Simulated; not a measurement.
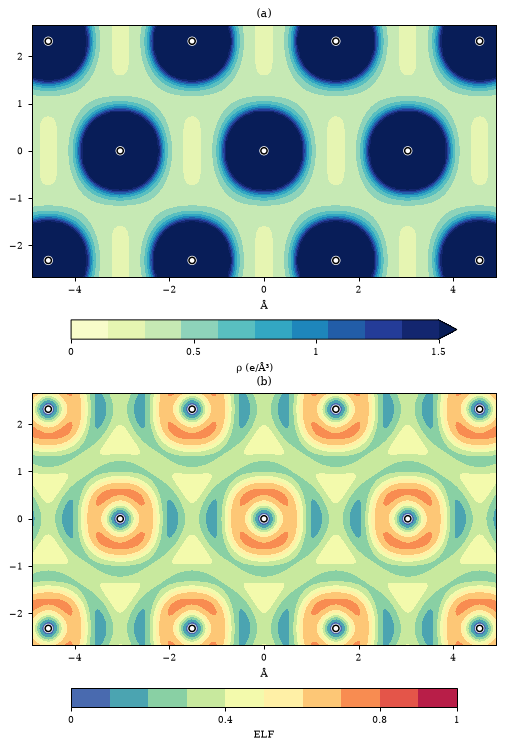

Figure 1: W. (a) valence electron density; (b) ELF on the (011) plane of the conventional cell. Circles mark the nuclei in the plane (W).

Space group I4/mmm; computed pressure about −12 GPa in this cell; PAW files of the earlier set (soft_1).

All numbers below come from an electronic-structure code, DFT LDA, scalar-relativistic, plane waves, PAW.

In a PAW calculation such maps are meaningful between the atoms, not at the nuclei.

The calculation's input:

```
crystal:
  lattice:
    - [0.0, 2.1500581717, 1.7499323459]
    - [2.1500581717, 0.0, 1.7499323459]
    - [2.1500581717, 2.1500581717, 0.0]
  atoms:
    - { symbol: W, position: [0.0, 0.0, 0.0] }
basis:
  ecutwfc: 420
kpoints:
  mp_grid: { grid: [22, 22, 22] }
hamiltonian:
  xc: lda
  pseudopotentials: { kind: paw, paw: { folder: soft_1 } }
scf:
  occupations: { method: gaussian, width: 0.15 }
output:
  forces: true
  stress: true
  eigenvalues: true
  write_density: true
  write_potential: true
  elf: true
  volumetric_format: npy
```

Command:

```sh
dft run input.yaml --threads 1 --pin off --max-ram 2048MiB --backend cpu --events-out ev --progress --plain --runs-dir out
```

Below, planes, directions and counts refer to the conventional cell (a = 3.04 Å, b = 3.04 Å, c = 3.50 Å, α = 90.00°, β = 90.00°, γ = 90.00°).

### What do the fields say about this system?

The plane passes through W nuclei.
W–W (2.77 Å): ρ is about 0.4 e/Å³ halfway; the ELF is about 0.35 at the midpoint.
W–W (3.04 Å): ρ is about 0.28 e/Å³ halfway; the ELF is about 0.35 at the midpoint.
Between the atoms the lowest density in this plane is 0.28 e/Å³.
The features right at W lie inside the PAW spheres, where the map follows smoothed inner orbitals and isn't to be read closely.

### Metal or insulator at this level of theory?

It is gapless in this calculation (a metal or semimetal).

Run time: the LDA single point behind this took 4.1 s on one thread of AMD EPYC 9R45 (Zen 5), with a peak memory of 0.44 GiB. The host was shared, so the time is rough. The program was a development build.
